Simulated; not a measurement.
# Single-point calculation of Al3Cu2

- system: Al3Cu2 (P-3m1, 5 atoms in the cell)
- method: DFT PBE, scalar-relativistic, plane waves, PAW, no spin polarisation

The structure derives from a Materials Project entry. It belongs to a series of runs on one base structure; here: states by energy: transport at constant relaxation time.

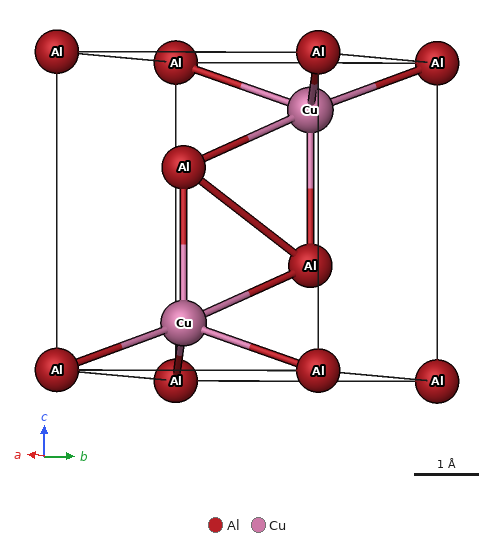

*The input geometry (ball-and-stick view of the cell of the calculation, seen at an oblique angle).*

Input
```yaml
crystal:
  lattice:
    - [4.144922531, 0.0, 0.0]
    - [-2.0724612655, 3.5896082086, 0.0]
    - [0.0, 0.0, 5.047347161]
  atoms:
    - { symbol: Al, position: [0.0, 0.0, 0.0] }
    - { symbol: Al, position: [0.3333333333, 0.6666666667, 0.3514668258] }
    - { symbol: Al, position: [0.6666666667, 0.3333333333, 0.6485331742] }
    - { symbol: Cu, position: [0.3333333333, 0.6666666667, 0.8407320817] }
    - { symbol: Cu, position: [0.6666666667, 0.3333333333, 0.1592679183] }
basis:
  ecutwfc: 420
kpoints:
  mp_grid: { grid: [12, 12, 8] }
hamiltonian:
  xc: pbe
scf:
  occupations: { method: fermi_dirac, width: 0.15 }
output:
  eigenvalues: true
  states_by_energy: {}
checkpoint:
  read: start.run
  write: ck
  compress: false
  write_wavefunctions: false
  write_every: 100000
```

Launch command:
```bash
dft run input.yaml --threads 2 --pin off --max-ram 7168MiB --backend cpu --events-out ev --progress --plain --runs-dir out
```

The program's output
```
Warning: checkpoint.read: basis.xc_grid differs: saved 2, current 1 (points along each axis for each point of the dense box; where the key is left out runs that use forces, runs that use the stress, dielectric runs by a finite field, finite-displacement phonons, runs of phonons.displacement_patterns under a GGA or a meta-GGA, phonons by method: dfpt, dielectric runs by the response, runs on support functions, runs on PAW files under a meta-GGA or a hybrid on one, runs at kind: all_electron or under a hybrid on a GGA, runs under a text's formulas of a gradient, and runs on PAW files that evaluate rPW86 or Becke's exchange or LYP's correlation can take a finer level, which can go by the root key accuracy; a number is taken as typed: the saved number, typed, holds this deck to the state's level, where the deck is accepted there); the SCF iterates at this deck's level from the saved density; a trajectory continued from that state goes on on another energy surface; basis.xc_grid: 2, typed and accepted, keeps it on the saved one
band count auto-derived: 30 (N_el = 47.0; filled up to band 24; 29 by the electrons, moments and atoms)
Engine: dft, x86_64-unknown-linux-gnu
Pseudopotentials: kind: paw
Pseudopotential: Al, paw, valence charge 3, recommended cutoff 420 eV (normal), Al.paw
Pseudopotential: Cu, paw, valence charge 19, recommended cutoff 420 eV (normal), Cu.paw
Functional definition: PBE
  parameter kappa = 0.804
  parameter beta = 0.06672455060314922
  exchange = pbe_x(kappa = kappa, mu = beta*pi^2/3)
  correlation = pbe_c(beta = beta)
Crystal: 5 atoms, lattice volume = 75.098 Å³
Basis set: ecut = 420 eV, 1433 PW (Γ)
Bands: 30, of which v1, the nominal top of the filled ones, is band 24 counted from 1 (23 counted from 0)
Symmetry: 12 space group operations
Space group: P-3m1 (ITA 164), of the structure as read, at distance tolerance 4.2e-5 Å
k-points: 131 of 1152
Non-local potential: Al, projectors of the file, l = 0: 2, l = 1: 2, l = 2: 1
Non-local potential: Cu, projectors of the file, l = 0: 3, l = 1: 2, l = 2: 3, l = 3: 1
PAW form: soft (Blöchl's): semilocal exchange-correlation on the pseudo side does not see the compensation charge
PAW one-centre angular grid: Al, 110 points (default); XC on 64 Gauss nodes
PAW one-centre angular grid: Cu, 590 points (default); XC on 64 Gauss nodes
Initial density: read from a saved state, or passed on in memory by an earlier SCF of this step, an earlier step, the calling program or the single point that the run made first
Initial wavefunctions: pseudopotential atomic-orbital guess
Functional: x = pbe(κ = 0.804, μ = 0.2195149727645171), c = pbe(β = 0.06672455060314922)
iter 1 solved again at ethr=1.16e-7 eV; its pass at ethr=3.10e-3 eV (dr2=5.45e-5 eV) is discarded
SCF iter   1: F=—  HF=-14863.724360 eV  |F-HF|=—  |Δ(HF+E_count)|=         —  Δρ=1.58e-6  dr2=1.31e-9  ethr=1.16e-7  ⟨swp⟩=3.0  Hψ=27469  notcnv=0
eigensolver tolerance schedule: the retry pair's looser diagonalisation over-reported the residual by 41721.98 of it (diagonalisation noise at an unbounded share of the residual, at the tolerance the schedule requests for it); recorded, not acted on — ethr = c·dr2/N_el stays at c = 1.0e-1
preconditioner: auto → Kerker (q_TF=auto, 2.523 Å⁻¹)  [metal: Δε(μ)=0.020 eV  Ē_g=7.857 eV  σ=0.150 eV  W_gap=0.03  n_scr=22 (ndim 8)  ℏωp=23.9 eV  f_vac=0.000  D(μ)=1.36/eV (n_scr^D=8)]
iter 2 did not close the SCF: its close was put off for the readings that it lacked (scf_convergence_deferred on its scf_iter line)
SCF iter   2: F=-14863.724360 eV  HF=-14863.724360 eV  |F-HF|=2.00e-11  |Δ(HF+E_count)|=   1.10e-8  Δρ=9.68e-7  dr2=5.64e-10  ethr=2.78e-12  ⟨swp⟩=3.1  Hψ=8838  notcnv=0
iter 3 did not close the SCF: its close was put off for the readings that it lacked (scf_convergence_deferred on its scf_iter line)
SCF iter   3: F=-14863.724360 eV  HF=-14863.724360 eV  |F-HF|=4.37e-11  |Δ(HF+E_count)|=  8.00e-11  Δρ=2.61e-7  dr2=3.52e-11  ethr=1.20e-12  ⟨swp⟩=2.0  Hψ=5910  notcnv=0
iter 4 did not close the SCF: its close was put off for the readings that it lacked (scf_convergence_deferred on its scf_iter line)
SCF iter   4: F=-14863.724360 eV  HF=-14863.724360 eV  |F-HF|=3.64e-12  |Δ(HF+E_count)|=  5.46e-12  Δρ=9.79e-8  dr2=4.50e-12  ethr=1.00e-12  ⟨swp⟩=1.0  Hψ=3930  notcnv=0
iter 5 did not close the SCF: its close was put off for the readings that it lacked (scf_convergence_deferred on its scf_iter line)
SCF iter   5: F=-14863.724360 eV  HF=-14863.724360 eV  |F-HF|=0.00e0  |Δ(HF+E_count)|=  5.46e-12  Δρ=2.95e-8  dr2=5.01e-13  ethr=1.00e-12  ⟨swp⟩=1.0  Hψ=3930  notcnv=0
SCF iter   6: F=-14863.724360 eV  HF=-14863.724360 eV  |F-HF|=3.64e-12  |Δ(HF+E_count)|=    0.00e0  Δρ=8.01e-9  dr2=4.91e-14  ethr=1.00e-12  ⟨swp⟩=1.0  Hψ=8444  notcnv=0
SCF 1 converged in 6 iterations: F = -14863.724360 eV  dr2 = 4.91e-14
  greatest PAW one-centre occupation: 1.000 electrons in one spin orbital (limit 2), on the Cu atom at site 4 (counted from 0), in its partial waves of l = 0
```

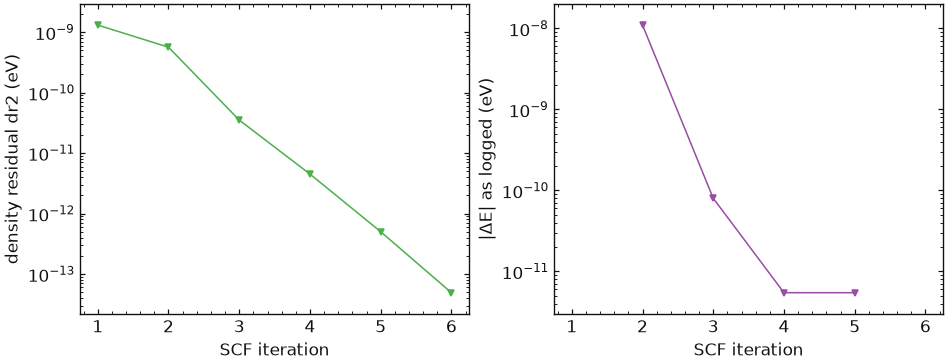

*Convergence of the self-consistent field: density residual dr2 and size of the energy change against the SCF iteration.*

The residual falls at every step.

```
NSCF: frozen V_eff on 8 k-points
SCF converged after 6 iterations
Free energy (F): -14863.724360 eV
Harris-Foulkes:  -14863.724360 eV  (|F-HF|=3.64e-12)
Internal energy: -14863.622748 eV  (E = F + TS)
E sigma→0 (E₀):  -14863.673554 eV
Entropy (-TS):   -0.101611 eV (-20.322 meV/atom)
Fermi energy:    10.825612 eV
--- Per-component energies (eV) ---
  E_band       = -947.184439
  E_kinetic    = 668.917776
  E_local      = -11715.639205  (includes V_loc(G=0)·N_el)
  E_nonlocal   = 799.333307
  E_hartree    = 5259.822719
  E_xc         = -300.137403
  E_vxc        = -320.536870  (∫ρ·V_xc dr)
  E_paw        = -4719.135272  (= ΣΔE_a)
  E_vpaw       = -898.905435  (= ΣTr[D̂ρ^β])
  E_aug_tail   = 0.000546  (compensation charges beyond the density's cutoff)
  E_ewald      = -4856.785216
  E_smearing   = -0.101611  (= −TS)
  E_closure    = -0.000000  (closes the sum)
  Σ components = -14863.724360   (vs F -14863.724360, Δ=0.00e0)
--- Band table (eV; the first three rows and the last of 131) ---
  k-point 0: bands = ["-103.3101", "-103.3091", "-60.6734", "-60.6685", "-60.6637", "-60.6637", "-60.6581", "-60.6581", "-0.1606", "4.6154", "5.0945", "5.7192", "5.7192", "6.0717", "6.0717", "6.5336", "6.5336", "6.9046", "6.9046", "7.3349", "7.3490", "10.6985", "10.6985", "12.1891", "12.1891", "13.1939", "13.6008", "16.0520", "16.0577", "16.0577"]
  k-point 1: bands = ["-103.3102", "-103.3091", "-60.6734", "-60.6685", "-60.6637", "-60.6637", "-60.6581", "-60.6581", "-0.0737", "4.0199", "5.3535", "5.7062", "5.7062", "6.0638", "6.0638", "6.5545", "6.5545", "6.8710", "6.9044", "6.9044", "8.3226", "10.7974", "10.7974", "12.2392", "12.2392", "13.2130", "13.6539", "15.2618", "15.2618", "15.8392"]
  k-point 2: bands = ["-103.3102", "-103.3091", "-60.6734", "-60.6685", "-60.6637", "-60.6637", "-60.6581", "-60.6581", "0.1809", "3.1149", "5.5404", "5.6772", "5.6772", "6.0432", "6.0432", "6.6094", "6.6094", "6.6987", "6.8983", "6.8983", "9.7208", "11.0880", "11.0880", "12.3737", "12.3737", "13.2690", "13.8010", "14.2407", "14.2407", "15.1970"]
  k-point 130: bands = ["-103.3096", "-103.3096", "-60.6720", "-60.6720", "-60.6645", "-60.6599", "-60.6599", "-60.6574", "4.1957", "4.3543", "4.3543", "4.7156", "4.7156", "5.6017", "6.2553", "6.2553", "6.2858", "6.6190", "6.8704", "6.8704", "7.1507", "7.2010", "7.2010", "8.5215", "15.4649", "15.8799", "15.8799", "16.7827", "16.7827", "17.2966"]
```

Summary

| quantity | value |
| --- | --- |
| outcome | converged |
| space group (tolerance 0.01 Å) | P-3m1 (164) |
| electrons treated | 47 |
| free energy | −14863.7244 eV |
| Fermi energy | 10.826 eV |
| gap on the k-point mesh | none (metallic) |
| hardware | 2 threads of Intel Xeon @ 2.70GHz, 189 GiB of memory available, shared host |
| wall time | 8.9 min (CPU time 17 min) |
| peak memory | 1.1 GiB |

Results for this metal are sensitive to the k-point mesh.
